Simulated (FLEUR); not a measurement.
# FeCo (Wairauite): orders along a scan of the ratio c/a

Wanted: the trend of the moments of FeCo (Wairauite) with the ratio c/a.

Program: FLEUR MaX-R8.1. Level of theory: PBE; all-electron FLAPW, Dirac cores, scalar-relativistic bands. Results are calculated unless marked as measured.

### Step 1. The starting structure

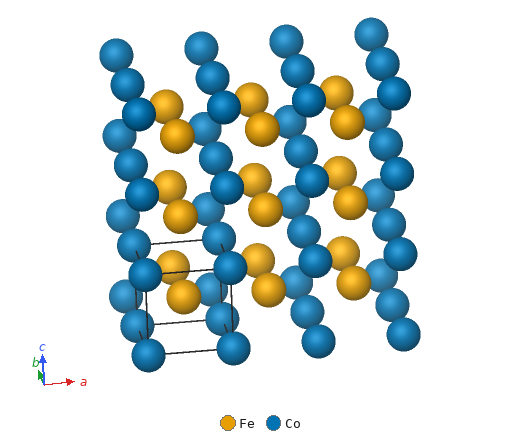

The starting structure, seen slightly off an axis (iron orange, cobalt blue). 3×2×3 cells are drawn. Some periodic images of atoms are drawn too.

Coordinates:

```xyz
2
Lattice="2.8570 0.0000 0.0000 0.0000 2.8570 0.0000 0.0000 0.0000 2.8570" Properties=species:S:1:pos:R:3 pbc="T T T"
Fe    1.4285    1.4285    1.4285
Co    0.0000    0.0000    0.0000
```

### Step 2. Factor 1, start ferro ++

The scan starts at the cell as given.

Lengths along (0, 0, 1) take the factor and those normal to it its inverse root, so the volume stays. Atoms keep their fractional places. Spheres, Kmax and the mesh are the same at all points, the spheres being those of the tightest cell. inpgen writes inp.xml from crystal.txt; cutoffs, mixing, functional, smearing and local orbitals are then set in the file. The k list default-1 (kpts.xml, not shown) is a Γ-centred 10×10×10 mesh; where the ranks do not divide the number of points, some are split in two of half the weight.

inp.xml reads:

```
<?xml version="1.0" encoding="UTF-8" standalone="no"?>
<fleurInput fleurInputVersion="0.39">
   <comment>
      FeCo
   </comment>
   <calculationSetup>
      <cutoffs Kmax="3.6" Gmax="10.8" GmaxXC="10.8" numbands="0"/>
      <scfLoop itmax="110" minDistance="0.00002" maxIterBroyd="15" imix="Anderson" alpha="0.05" precondParam="0.0" spinf="2.0" sdNocoIR="T"/>
      <coreElectrons ctail="T" frcor="F" kcrel="0" coretail_lmax="0"/>
      <xcFunctional name="pbe" relativisticCorrections="F"/>
      <magnetism jspins="2"/>
      <soc l_soc="F" theta="0.0" phi="0.0" spav="F"/>
      <expertModes spex="0" secvar="F"/>
      <geometryOptimization l_f="F" forcealpha="1.0" forcemix="BFGS" epsdisp="0.00001" epsforce="0.00001"/>
      <ldaU l_linMix="F" mixParam="0.05" spinf="1.0"/>
   </calculationSetup>
   <cell>
      <bzIntegration valenceElectrons="33.0" mode="hist" fermiSmearingEnergy="0.00183747">
         <kPointListSelection listName="default-1"/>
         <xi:include xmlns:xi="http://www.w3.org/2001/XInclude" href="kpts.xml"> </xi:include>
      </bzIntegration>
      <xi:include xmlns:xi="http://www.w3.org/2001/XInclude" href="sym.xml"> </xi:include>
      <bulkLattice scale="1.0">
         <bravaisMatrix>
            <row-1>    5.3989475379821998     0.0000000000000000     0.0000000000000000</row-1>
            <row-2>    0.0000000000000000     5.3989475379821998     0.0000000000000000</row-2>
            <row-3>    0.0000000000000000     0.0000000000000000     5.3989475379821998</row-3>
         </bravaisMatrix>
      </bulkLattice>
   </cell>
   <atomSpecies>
      <species name="Iron (Fe) 2.801" element="Fe" atomicNumber="26">
         <mtSphere radius="2.28" gridPoints="753" logIncrement="0.016"/>
         <atomicCutoffs lmax="8" lnonsphr="6"/>
         <electronConfig flipSpins="F">
            <coreConfig>(1s1/2) (2s1/2) (2p1/2) (2p3/2)</coreConfig>
            <valenceConfig>(3s1/2) (3p1/2) (3p3/2) (4s1/2) (3d3/2) (3d5/2)</valenceConfig>
            <stateOccupation state="(3d3/2)" spinUp="1.4005" spinDown="0.9995"/>
            <stateOccupation state="(3d5/2)" spinUp="3.0" spinDown="0.6"/>
         </electronConfig>
         <energyParameters s="4" p="4" d="3" f="4"/>
         <lo type="SCLO" l="0" n="3" eDeriv="0"/>
         <lo type="SCLO" l="1" n="3" eDeriv="0"/>
      </species>
      <species name="Cobalt (Co2.000" element="Co" atomicNumber="27">
         <mtSphere radius="2.28" gridPoints="753" logIncrement="0.016"/>
         <atomicCutoffs lmax="8" lnonsphr="6"/>
         <electronConfig flipSpins="F">
            <coreConfig>(1s1/2) (2s1/2) (2p1/2) (2p3/2)</coreConfig>
            <valenceConfig>(3s1/2) (3p1/2) (3p3/2) (4s1/2) (3d3/2) (3d5/2)</valenceConfig>
            <stateOccupation state="(3d3/2)" spinUp="1.5" spinDown="1.3"/>
            <stateOccupation state="(3d5/2)" spinUp="3.0" spinDown="1.2"/>
         </electronConfig>
         <energyParameters s="4" p="4" d="3" f="4"/>
         <lo type="SCLO" l="0" n="3" eDeriv="0"/>
         <lo type="SCLO" l="1" n="3" eDeriv="0"/>
      </species>
   </atomSpecies>
   <atomGroups>
      <atomGroup species="Iron (Fe) 2.801">
         <relPos label="                   1">1.000/2.000 1.000/2.000 1.000/2.000</relPos>
         <force calculate="T" relaxXYZ="TTT"/>
      </atomGroup>
      <atomGroup species="Cobalt (Co2.000">
         <relPos label="                   2">.0000000000 .0000000000 .0000000000</relPos>
         <force calculate="T" relaxXYZ="TTT"/>
      </atomGroup>
   </atomGroups>
   <output dos="F" band="F" slice="F">
      <bandDOS minEnergy="-.5*Htr" maxEnergy="0.5*Htr" sigma="0.015" storeEVData="T"/>
      <plotting iplot="0" polar="F">
         <plot TwoD="T" vec1="  1.0  0.0  0.0" vec2="  0.0  1.0  0.0" vec3="  0.0  0.0  1.0" zero="  0.0  0.0  0.0" file="plot"/>
      </plotting>
      <moessbauerParams electricFieldGradient="F" isomerShift="F" coreHyperfine="F" valenceHyperfine="F"/>
   </output>
</fleurInput>
```

crystal.txt reads:

```
FeCo
&input film=F cartesian=F /
2.85700000000  0.00000000000  0.00000000000
0.00000000000  2.85700000000  0.00000000000
0.00000000000  0.00000000000  2.85700000000
1.8897261246
1.0 1.0 1.0

2
26 0.50000000000  0.50000000000  0.50000000000 : 2.801
27 0.00000000000  0.00000000000  0.00000000000 : 2.000

&kpt div1=10 div2=10 div3=10 gamma=T /
```

The run is started by

```sh
> OMP_NUM_THREADS=1 inpgen -f crystal.txt > inpgen.log  # inp.xml is then edited as shown
> OMP_NUM_THREADS=1 mpirun -n 4 fleur_MPI > fleur.log
```

What it wrote:

```text
Welcome to FLEUR        (www.flapw.de)
      MaX-Release 8.1          (www.max-centre.eu)

 ========== k-point set info ==========
 Selected k-point list: default-1
 k-point list type: mesh
 10 x 10 x 10
 Number of k points: 56

 ------------Calculation Setup---------------------------
 Number of MPI-tasks      :            4
 Number of PE/node        :            4
 Number of OMP-threads    :            1
 k-points in parallel     :            4
 pe's per k-point         :            1
 No of k-point loops      :           14
 Eigenvalue solver        :       lapack
 Number of basis functions:          148
 Approximate size of matrices (H+S) per k-point:         0.000 GB
 --------------------------------------------------------
 Iteration:     1   Distance:      15.99679615 me/bohr^3
 Iteration:     2   Distance:      11.89996469 me/bohr^3
 Iteration:     3   Distance:      11.16260520 me/bohr^3
 Iteration:     4   Distance:       8.18343117 me/bohr^3
 Iteration:     5   Distance:       6.17143110 me/bohr^3
 Iteration:     6   Distance:       1.97003562 me/bohr^3
 Iteration:     7   Distance:       1.44764129 me/bohr^3
 Iteration:     8   Distance:       1.28572694 me/bohr^3
 Iteration:     9   Distance:       0.51833012 me/bohr^3
 Iteration:    10   Distance:       0.35302896 me/bohr^3
 Iteration:    11   Distance:       0.23981675 me/bohr^3
 Iteration:    12   Distance:       0.18688971 me/bohr^3
 Iteration:    13   Distance:       0.11873445 me/bohr^3
 Iteration:    14   Distance:       0.06438246 me/bohr^3
 Iteration:    15   Distance:       0.04619642 me/bohr^3
 Iteration:    16   Distance:       0.02749722 me/bohr^3
 Iteration:    17   Distance:       0.02391559 me/bohr^3
 Iteration:    18   Distance:       0.01978758 me/bohr^3
 Iteration:    19   Distance:       0.00515505 me/bohr^3
 Iteration:    20   Distance:       0.00127403 me/bohr^3
 Iteration:    21   Distance:       0.00111901 me/bohr^3
 Iteration:    22   Distance:       0.00026524 me/bohr^3
 Iteration:    23   Distance:       0.00010651 me/bohr^3
 Iteration:    24   Distance:       0.00004505 me/bohr^3
 Iteration:    25   Distance:       0.00000452 me/bohr^3

 ********************************************************************
 Run finished successfully
 Stop message:
   all done
 ********************************************************************

--- out.xml (last complete iteration) ---
<iteration numberForCurrentRun="   25" overallNumber="   25">
         [... left out ...]
         <bandgap value="0.0007140434" units="eV"/>
         <sumValenceSingleParticleEnergies value="-28.2111006773" units="Htr"/>
         <FermiEnergy value="0.3552274856" units="Htr"/>
         <valenceDensity>
            <mtCharges spin="1">
               <mtCharge atomType="1" total="8.8180387" s="1.1927086" p="3.1710197" d="4.4374093" f="0.0127697"/>
               <mtCharge atomType="2" total="8.9020910" s="1.2059513" p="3.1811705" d="4.4972796" f="0.0132496"/>
            </mtCharges>
            <mtCharges spin="2">
               <mtCharge atomType="1" total="5.9635351" s="1.1851677" p="3.1986603" d="1.5644204" f="0.0124347"/>
               <mtCharge atomType="2" total="7.0810938" s="1.2123715" p="3.2210351" d="2.6361390" f="0.0093126"/>
            </mtCharges>
            <spinDependentCharge spin="1" total="18.7809465" interstitial="1.0608168" mtSpheres="17.7201297"/>
            <spinDependentCharge spin="2" total="14.2190535" interstitial="1.1744246" mtSpheres="13.0446289"/>
            <totalCharge value="33.0000000000"/>
         </valenceDensity>
         [... left out ...]
         <magneticMomentsInMTSpheres units="muBohr">
            <globalMagMoment atomType="1" vec="0.00000   0.00000   2.85450"/>
            <localMagMoment atomType="1" vec="0.00000   0.00000   2.85450"/>
            <globalMagMoment atomType="2" vec="0.00000   0.00000   1.82100"/>
            <localMagMoment atomType="2" vec="0.00000   0.00000   1.82100"/>
         </magneticMomentsInMTSpheres>
         [... left out ...]
         <totalEnergy value="    -2666.2833170663" units="Htr">
            <sumOfEigenvalues value="    -1538.4214995921">
               <coreElectrons value="-1510.2103989148"/>
               <valenceElectrons value="-28.2111006773"/>
            </sumOfEigenvalues>
            <densityCoulombPotentialIntegral value="-4092.6243274210"/>
            <densityEffectivePotentialIntegral value="-4242.7818625769"/>
            <chargeDenXCDenIntegral value="-115.6563701740"/>
            <FockExchangeEnergyValence value="0.0000000000"/>
            <FockExchangeEnergyCore value="0.0000000000"/>
         [... left out ...]
            <tkbTimesEntropy value="0.0004050980"/>
            <freeEnergy value="-2666.2837221643"/>
            <extrapolationTo0K value="-2666.2835196153"/>
         </totalEnergy>
         <densityConvergence units="me/bohr^3">
            <chargeDensity spin="1" distance="0.0000024926"/>
            <chargeDensity spin="2" distance="0.0000026949"/>
            <overallChargeDensity distance="0.0000045199"/>
            <spinDensity distance="0.0000025537"/>
         </densityConvergence>
      </iteration>
```

Run time: 12 s. Hardware: 4 MPI ranks of Arm Neoverse V1, shared host; peak memory 0.19 GiB; 48 s of CPU time.

Spin moment in the muffin-tin sphere by atom:

```
atom  spin moment in the muffin-tin sphere (μB)
 Fe1                                       2.85
 Co2                                       1.82
```

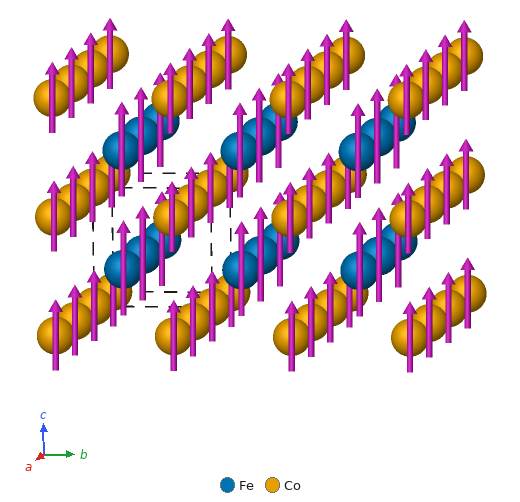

Spin moment in the muffin-tin sphere as arrows, the longest 2.85 μB. Up and down stand for the sign. Arrows give size and sign along the axis of quantisation, drawn up and down the page. 3×3×2 cells are drawn. Some periodic images of atoms are drawn too.

Read from the output:

| Property | Result |
| --- | --- |
| free energy | -72553.2762 eV |
| program's band gap on this mesh (in a metal only a level spacing) | 7.14e-4 eV |
| magnetization | 4.562 μB |
| final state | ferromagnetic |

After 25 cycles the largest moment stands at 2.85 μB.

### Step 3. Factor 1, start antiferro q=(0,1/2,1/2) +-+-

The k list default-1 (kpts.xml, not shown) is a Γ-centred 10×5×10 mesh.

inp.xml: that of step 2 with these lines changed.

```diff
@@ -17,3 +17,3 @@
    <cell>
-      <bzIntegration valenceElectrons="33.0" mode="hist" fermiSmearingEnergy="0.00183747">
+      <bzIntegration valenceElectrons="66.0" mode="hist" fermiSmearingEnergy="0.00183747">
          <kPointListSelection listName="default-1"/>
@@ -25,4 +25,4 @@
             <row-1>    5.3989475379821998     0.0000000000000000     0.0000000000000000</row-1>
-            <row-2>    0.0000000000000000     5.3989475379821998     0.0000000000000000</row-2>
-            <row-3>    0.0000000000000000     0.0000000000000000     5.3989475379821998</row-3>
+            <row-2>    0.0000000000000000    10.7978950759643997     0.0000000000000000</row-2>
+            <row-3>    0.0000000000000000     5.3989475379821998     5.3989475379821998</row-3>
          </bravaisMatrix>
@@ -39,2 +39,15 @@
             <stateOccupation state="(3d5/2)" spinUp="3.0" spinDown="0.6"/>
+         </electronConfig>
+         <energyParameters s="4" p="4" d="3" f="4"/>
+         <lo type="SCLO" l="0" n="3" eDeriv="0"/>
+         <lo type="SCLO" l="1" n="3" eDeriv="0"/>
+      </species>
+      <species name="Iron (Fe) -2.801" element="Fe" atomicNumber="26">
+         <mtSphere radius="2.28" gridPoints="753" logIncrement="0.016"/>
+         <atomicCutoffs lmax="8" lnonsphr="6"/>
+         <electronConfig flipSpins="F">
+            <coreConfig>(1s1/2) (2s1/2) (2p1/2) (2p3/2)</coreConfig>
+            <valenceConfig>(3s1/2) (3p1/2) (3p3/2) (4s1/2) (3d3/2) (3d5/2)</valenceConfig>
+            <stateOccupation state="(3d3/2)" spinUp="0.9995" spinDown="1.4005"/>
+            <stateOccupation state="(3d5/2)" spinUp="0.6" spinDown="3.0"/>
          </electronConfig>
@@ -57,2 +70,15 @@
       </species>
+      <species name="Cobalt (Co-2.000" element="Co" atomicNumber="27">
+         <mtSphere radius="2.28" gridPoints="753" logIncrement="0.016"/>
+         <atomicCutoffs lmax="8" lnonsphr="6"/>
+         <electronConfig flipSpins="F">
+            <coreConfig>(1s1/2) (2s1/2) (2p1/2) (2p3/2)</coreConfig>
+            <valenceConfig>(3s1/2) (3p1/2) (3p3/2) (4s1/2) (3d3/2) (3d5/2)</valenceConfig>
+            <stateOccupation state="(3d3/2)" spinUp="1.3" spinDown="1.5"/>
+            <stateOccupation state="(3d5/2)" spinUp="1.2" spinDown="3.0"/>
+         </electronConfig>
+         <energyParameters s="4" p="4" d="3" f="4"/>
+         <lo type="SCLO" l="0" n="3" eDeriv="0"/>
+         <lo type="SCLO" l="1" n="3" eDeriv="0"/>
+      </species>
    </atomSpecies>
@@ -60,3 +86,7 @@
       <atomGroup species="Iron (Fe) 2.801">
-         <relPos label="                   1">1.000/2.000 1.000/2.000 1.000/2.000</relPos>
+         <relPos label="                   1">1.000/2.000 .0000000000 1.000/2.000</relPos>
+         <force calculate="T" relaxXYZ="TTT"/>
+      </atomGroup>
+      <atomGroup species="Iron (Fe) -2.801">
+         <relPos label="                   2">1.000/2.000 1.000/2.000 1.000/2.000</relPos>
          <force calculate="T" relaxXYZ="TTT"/>
@@ -64,3 +94,7 @@
       <atomGroup species="Cobalt (Co2.000">
-         <relPos label="                   2">.0000000000 .0000000000 .0000000000</relPos>
+         <relPos label="                   3">.0000000000 .0000000000 .0000000000</relPos>
+         <force calculate="T" relaxXYZ="TTT"/>
+      </atomGroup>
+      <atomGroup species="Cobalt (Co-2.000">
+         <relPos label="                   4">.0000000000 1.000/2.000 .0000000000</relPos>
          <force calculate="T" relaxXYZ="TTT"/>
```

crystal.txt reads:

```
FeCo
&input film=F cartesian=F /
2.85700000000  0.00000000000  0.00000000000
0.00000000000  5.71400000000  0.00000000000
0.00000000000  2.85700000000  2.85700000000
1.8897261246
1.0 1.0 1.0

4
26 0.50000000000  0.00000000000  0.50000000000 : 2.801
26 0.50000000000  0.50000000000  0.50000000000 : -2.801
27 0.00000000000  0.00000000000  0.00000000000 : 2.000
27 0.00000000000  0.50000000000  0.00000000000 : -2.000

&kpt div1=10 div2=5 div3=10 gamma=T /
```

What it wrote:

```text
[banner, memory and clock lines left out]
Welcome to FLEUR        (www.flapw.de)
      MaX-Release 8.1          (www.max-centre.eu)

 ========== k-point set info ==========
 Selected k-point list: default-1
 k-point list type: mesh
 10 x 5 x 10
 Number of k points: 156

 [... set-up left out ...]
 Iteration:     1   Distance:      21.39141006 me/bohr^3
 Iteration:     2   Distance:      13.19743591 me/bohr^3
 Iteration:     3   Distance:      13.34381592 me/bohr^3
 Iteration:     4   Distance:      10.12337126 me/bohr^3
 Iteration:     5   Distance:      10.43393187 me/bohr^3
 Iteration:     6   Distance:       3.78294495 me/bohr^3
 Iteration:     7   Distance:       3.79288418 me/bohr^3
 Iteration:     8   Distance:       2.72140837 me/bohr^3
[... lines left out ...]
[... 22 iterations left out ...]
[... lines left out ...]
 Iteration:    37   Distance:       0.00035902 me/bohr^3
 Iteration:    38   Distance:       0.00022685 me/bohr^3
 Iteration:    39   Distance:       0.00022082 me/bohr^3
 Iteration:    40   Distance:       0.00010594 me/bohr^3
 Iteration:    41   Distance:       0.00003374 me/bohr^3
 Iteration:    42   Distance:       0.00001327 me/bohr^3

 ********************************************************************
 Run finished successfully
 Stop message:
   all done
 ********************************************************************

--- out.xml (last complete iteration) ---
<iteration numberForCurrentRun="   42" overallNumber="   42">
         [... left out ...]
         <bandgap value="0.0000001188" units="eV"/>
         <sumValenceSingleParticleEnergies value="-56.2893614174" units="Htr"/>
         <FermiEnergy value="0.3460134026" units="Htr"/>
         [... left out ...]
         <magneticMomentsInMTSpheres units="muBohr">
            <globalMagMoment atomType="1" vec="0.00000   0.00000   2.76064"/>
            <globalMagMoment atomType="2" vec="0.00000   0.00000  -2.76064"/>
            <globalMagMoment atomType="3" vec="0.00000   0.00000   0.76295"/>
            <globalMagMoment atomType="4" vec="0.00000   0.00000  -0.76295"/>
         </magneticMomentsInMTSpheres>
         [... left out ...]
         <totalEnergy value="    -5332.5229901822" units="Htr">
            <sumOfEigenvalues value="    -3076.7482686975">
               <coreElectrons value="-3020.4589072800"/>
               <valenceElectrons value="-56.2893614174"/>
            </sumOfEigenvalues>
         [... left out ...]
            <freeEnergy value="-5332.5246867210"/>
            <extrapolationTo0K value="-5332.5238384516"/>
         </totalEnergy>
         <densityConvergence units="me/bohr^3">
            <chargeDensity spin="1" distance="0.0000086975"/>
            <chargeDensity spin="2" distance="0.0000081733"/>
            <overallChargeDensity distance="0.0000104291"/>
            <spinDensity distance="0.0000132715"/>
         </densityConvergence>
      </iteration>
```

It took 2.8 min on 4 MPI ranks; peak memory 0.37 GiB; 11 min of CPU time.

Spin moment in the muffin-tin sphere by atom:

```
atom  spin moment in the muffin-tin sphere (μB)
 Fe1                                       2.76
 Fe2                                      -2.76
 Co3                                       0.76
 Co4                                      -0.76
```

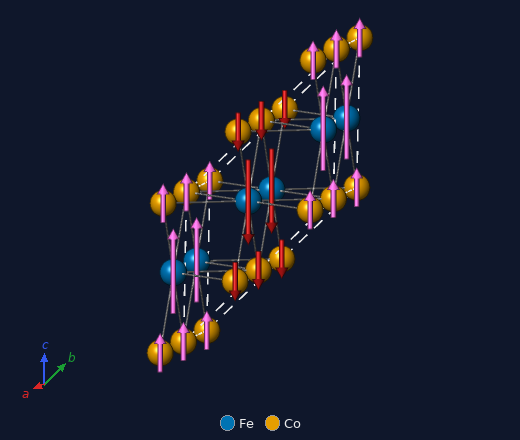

Spin moment in the muffin-tin sphere as arrows, the longest 2.76 μB. Up and down stand for the sign. Arrows give size and sign along the axis of quantisation, drawn up and down the page. Each arrow also spans its atom, so small moments look longer than they are. The two directions have two colours. 2×1×1 cells are drawn. Some periodic images of atoms are drawn too.

This step gave:

```yaml
free_energy: -145105.3889 eV
program_s_band_gap_on_this_mesh_in_a_metal_only_a_level_spacing: 1.19e-7 eV
magnetization: 0 μB
final_state: antiferromagnetic
```

After 42 cycles the largest moment stands at 2.76 μB.

(Part 1 of 2 ends here.)

[Logs and program files are shortened in this print: banners, set-up blocks, solver, clock and traceback lines can be left out without a mark of their own.]

[Logs are printed without paths, hosts, clocks, repeated set-up lines and the standing remarks that a program may print on its own settings, such as how far it seeks lower states.]

[Hosts, paths, dates, database ids (printed as entryN), source tags and the programs' standing remarks are cut or masked in the printed files.]

[Where a cell is said to come from a database of computed structures, the database is the Materials Project.]
